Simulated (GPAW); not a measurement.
# X-ray absorption near the Br K edge of CsBr

CsBr in the cubic space group Pm3̄m; a = 4.286 Å. Nearest to the absorbing atom are eight Cs at 3.71 Å and six Br at 4.29 Å. The Br K edge was computed with PBE in GPAW, from dipole transitions into the empty bands. One of the 4 atoms of the repeated cell carries a full core hole. Each line is drawn as a Gaussian of 2.52 eV full width that widens to 3.5 eV at 25 eV.

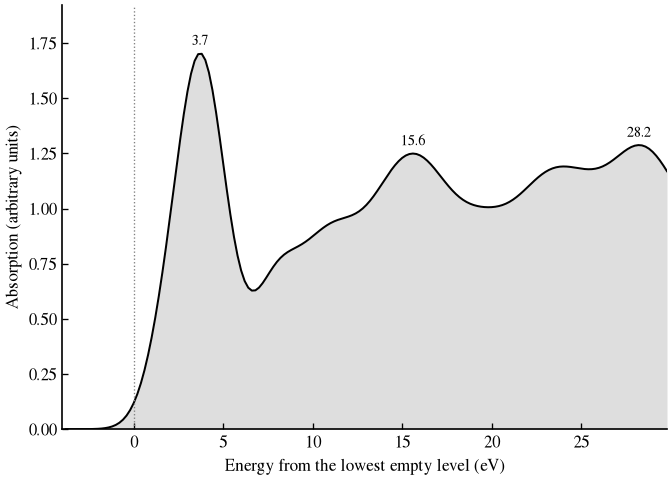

The strongest maximum lies 3.7 eV above the lowest empty level; further maxima stand at 15.6 eV and 28.2 eV (73 % and 76 % of its height). Half of the greatest height is reached at 1.8 eV. With holes 6.1 Å apart the shape may not be converged with the size of the cell.

Measured cost of the runs behind these results (GPAW, PBE, CsBr, cutoff 430 eV), all on 2 MPI ranks of Arm Neoverse V2, shared host:

| run | atoms | k-mesh | spectrum's k-mesh | empty bands | core hole | wall time |
| --- | --- | --- | --- | --- | --- | --- |
| SCF | 2 | 6×6×6 | – | – | – | 5.4 s |
| core-level spectrum | 4 | 4×4×4 | 5×5×5 | 97 | FCH | 48 s |
